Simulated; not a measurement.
# Infrared spectrum of GaN from first principles

GaN in the cubic space group F4̄3m, a = 4.457 Å. The modes were computed with LDA by linear response (a plane-wave cutoff of 1143 eV and 12 × 12 × 12 k-points). Each line is drawn with a width of 6 cm⁻¹, chosen for the plot; the lines are those of transverse modes, and the longitudinal ones of polar modes lie higher.

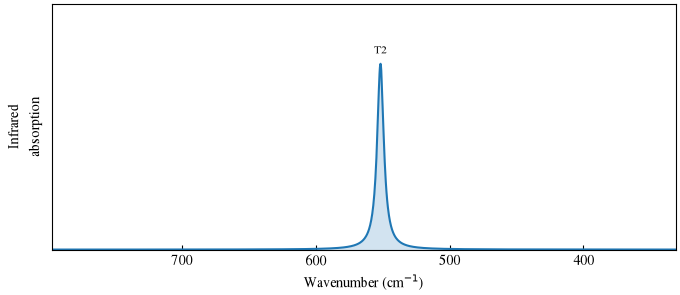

With two atoms in the primitive cell there are 3 optical modes. The two transverse ones lie at 551.6 cm⁻¹; the longitudinal one is lifted by its electric field. The vibrations raise the dielectric constant from 5.77 (electrons alone) to 10.16. By the Lyddane–Sachs–Teller relation the longitudinal partner of the single infrared mode then lies at 732 cm⁻¹.

Measured cost: 46 s on 4 threads of Arm Neoverse V2, shared host (DFPT phonons, LDA, GaN, 2 atoms, k-mesh 12×12×12, cutoff 1142.9 eV).
